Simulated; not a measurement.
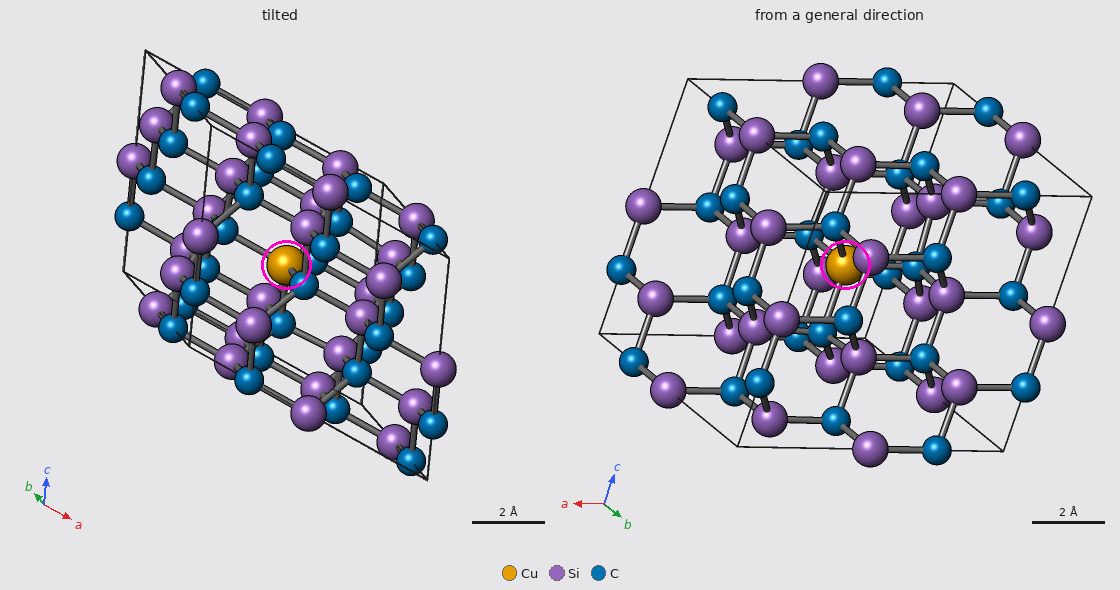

An orthographic ball-and-stick view of the structure, slightly off an axis and from a general direction. Lines trace the edges of the supercell. The host is SiC, in a cell of 32 sites, and the cell carries a charge of +1. A ring marks the defect's site.

> Describe the defect.

Copper on a silicon site (a substitutional impurity). It is bonded to four C in a tetrahedral arrangement at about 2.0 Å.

Calculation details: unnamed code, DFT PBE, scalar-relativistic, plane waves, PAW; a 420 eV plane-wave basis, the zone sampled with 2×2×2 points, Gaussian smearing of 0.01 eV, collinear spins.

> Is there a net spin in the supercell?

Yes, 2.0 μB in the cell.

The atoms were relaxed in the host's cell with DFT PBE, scalar-relativistic, plane waves, PAW.

Run time: the PBE relaxation behind this (32 atoms in its input) took 48 s of wall time on 4 threads of Arm Neoverse N1, with a peak memory of 0.99 GiB. The machine was shared, and the program was a development build.
